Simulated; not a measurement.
**Ge(iPr)2Cl2 (C₆H₁₄Cl₂Ge): reading failed and doubtful runs**

Aim: try 1 input for Ge(iPr)2Cl2 (C₆H₁₄Cl₂Ge) as typed, read how each ends, and find what has to change.

The runs use an electronic-structure code, Gaussian basis; the settings change from run to run.

2 further runs of the same task are left out: 2 set aside as unsound or not needed. Runs told in other sessions of the task aren't counted.

## 1. The geometry

The structure was relaxed beforehand with PBE-D4/def2-SVP.

23 atoms, charge 0, spin multiplicity 1.

Atoms are counted from 1 here; the program's logs count them from 0.

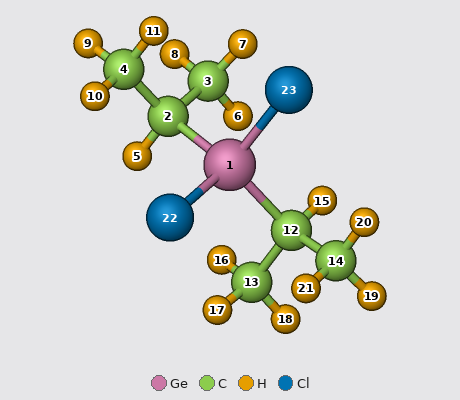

The geometry (germanium pink, carbon green, hydrogen amber, chlorine blue); atoms are numbered from 1 in the order of the file.

## 2. Try 1

File in.yaml:

```yaml
crystal:
  periodic: [false, false, false]
  atoms:
    - {symbol: Ge, position_ang: [-0.664529, -0.037494, -0.464040]}
    - {symbol: C, position_ang: [-0.820824, 0.211646, 1.492478]}
    - {symbol: C, position_ang: [-0.084075, -0.929031, 2.206937]}
    - {symbol: C, position_ang: [-2.289381, 0.337403, 1.907984]}
    - {symbol: H, position_ang: [-0.296980, 1.174908, 1.683950]}
    - {symbol: H, position_ang: [0.991853, -0.972818, 1.938258]}
    - {symbol: H, position_ang: [-0.534734, -1.912948, 1.960515]}
    - {symbol: H, position_ang: [-0.144966, -0.802366, 3.308824]}
    - {symbol: H, position_ang: [-2.371691, 0.510685, 3.001902]}
    - {symbol: H, position_ang: [-2.789975, 1.178329, 1.388009]}
    - {symbol: H, position_ang: [-2.850530, -0.589346, 1.668374]}
    - {symbol: C, position_ang: [1.135599, -0.190735, -1.270433]}
    - {symbol: C, position_ang: [1.966423, 1.043185, -0.895316]}
    - {symbol: C, position_ang: [1.036019, -0.417112, -2.781217]}
    - {symbol: H, position_ang: [1.568127, -1.095337, -0.787290]}
    - {symbol: H, position_ang: [2.072522, 1.165624, 0.202541]}
    - {symbol: H, position_ang: [2.990000, 1.017236, -1.270093]}
    - {symbol: H, position_ang: [2.990000, 0.967236, -1.320093]}
    - {symbol: H, position_ang: [2.046786, -0.542232, -3.224215]}
    - {symbol: H, position_ang: [0.441373, -1.321065, -3.020061]}
    - {symbol: H, position_ang: [0.551829, 0.446930, -3.281134]}
    - {symbol: Cl, position_ang: [-1.665524, 1.654823, -1.445162]}
    - {symbol: Cl, position_ang: [-1.795431, -1.851308, -0.974724]}
basis:
  gaussian: {orbitals: aug-cc-pVDZ}
hamiltonian: {xc: {name: PBEsol}, dispersion: d3bjatm}
scf: {lower_state_search: off}
output: {forces: true}
```

Launch:

```sh
$ dft run in.yaml --threads 4 --pin off --events-out ev --progress --plain --max-ram 6963MiB
```

Log, shortened:

```text
Functional definition: PBEsol
  name "PBEsol"
  cite "Perdew et al., Phys. Rev. Lett. 100, 136406 (2008) doi:10.1103/PhysRevLett.100.136406"
  cite "Perdew, Burke & Ernzerhof, Phys. Rev. Lett. 77, 3865 (1996) doi:10.1103/PhysRevLett.77.3865"
  parent pbesol
[...]
3399 factors; their error is unknown
[...]
mean field -87714.90383277 eV, -3223.4632605572 hartree, gradient 4.3e-6 eV, S^2 0.000000; 0 other end points of the search recorded, 0 dependent functions left out
[...]
reference -87714.90398074 eV, -3223.4632659947 hartree; 58, 58 occupied and 296, 296 virtual orbitals, 3399 factors
Total energy: -87715.23374798 eV, -3223.4753847176 hartree
Atom 0 at    -0.664529    -0.037494    -0.464040 Å, force     0.077359     0.586667     0.124723 eV/Å
Atom 1 at    -0.820824     0.211646     1.492478 Å, force    -0.041346    -0.144170     0.000245 eV/Å
Atom 2 at    -0.084075    -0.929031     2.206937 Å, force    -0.072137     0.069385    -0.099476 eV/Å
Atom 3 at    -2.289381     0.337403     1.907984 Å, force     0.148307    -0.036502    -0.111993 eV/Å
Atom 4 at    -0.296980     1.174908     1.683950 Å, force     0.015209     0.005398    -0.059852 eV/Å
Atom 5 at     0.991853    -0.972818     1.938258 Å, force    -0.003066     0.019201    -0.019101 eV/Å
Atom 6 at    -0.534734    -1.912948     1.960515 Å, force    -0.018678     0.010471     0.003740 eV/Å
Atom 7 at    -0.144966    -0.802366     3.308824 Å, force    -0.019733     0.026262    -0.012084 eV/Å
Atom 8 at    -2.371691     0.510685     3.001902 Å, force     0.037225    -0.002586    -0.005661 eV/Å
Atom 9 at    -2.789975     1.178329     1.388009 Å, force     0.020853     0.000257     0.003194 eV/Å
Atom 10 at    -2.850530    -0.589346     1.668374 Å, force     0.015500    -0.014058     0.014333 eV/Å
Atom 11 at     1.135599    -0.190735    -1.270433 Å, force     1.719778     0.408695    -0.170768 eV/Å
Atom 12 at     1.966423     1.043185    -0.895316 Å, force    -5.625773     0.770619     1.088481 eV/Å
Atom 13 at     1.036019    -0.417112    -2.781217 Å, force    -0.226740     0.105486     0.057932 eV/Å
Atom 14 at     1.568127    -1.095337    -0.787290 Å, force    -0.277371    -0.468187    -0.032800 eV/Å
Atom 15 at     2.072522     1.165624     0.202541 Å, force     0.999151    -0.077957    -0.395541 eV/Å
Atom 16 at     2.990000     1.017236    -1.270093 Å, force    -1.539210  2018.619189  2020.640760 eV/Å
Atom 17 at     2.990000     0.967236    -1.320093 Å, force     4.377900 -2019.694677 -2021.227744 eV/Å
Atom 18 at     2.046786    -0.542232    -3.224215 Å, force     0.011596    -0.063655     0.011126 eV/Å
Atom 19 at     0.441373    -1.321065    -3.020061 Å, force     0.062358    -0.064399     0.010791 eV/Å
Atom 20 at     0.551829     0.446930    -3.281134 Å, force     0.071659     0.057952     0.086005 eV/Å
Atom 21 at    -1.665524     1.654823    -1.445162 Å, force     0.052576    -0.258090     0.097099 eV/Å
Atom 22 at    -1.795431    -1.851308    -0.974724 Å, force     0.214583     0.144699    -0.003409 eV/Å
Dipole moment:     0.773495    -0.227395     0.437805 e Å
Checks for a lower state left out: stability, starts, cluster_reference, orbital_swaps, neighbouring_geometries, increment
```

It took 13 s on 4 threads of Arm Neoverse V1, shared host; peak memory 1.1 GiB.

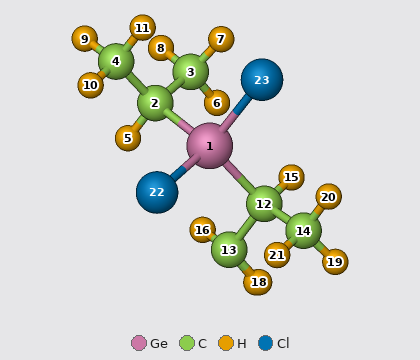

The geometry of this input.

**Diagnosis.** The run converged, but a converged run isn't a right one. One atom was put on top of another. The shortest distance is 0.07 Å (H17–H18), against 1.11 Å in the relaxed molecule. Its energy is no property of the relaxed molecule. Cure: restore the atom's position.

## 3. How the tries ended

```csv
try,level,ended,cause,time
1,PBEsol/aug-cc-pVDZ,converged,one atom was put on top of another,13 s
```

**Reading.** 1 converged. The dangerous case is the input that converges on a wrong geometry, charge, spin, basis or grid: often only a look at the input shows it.
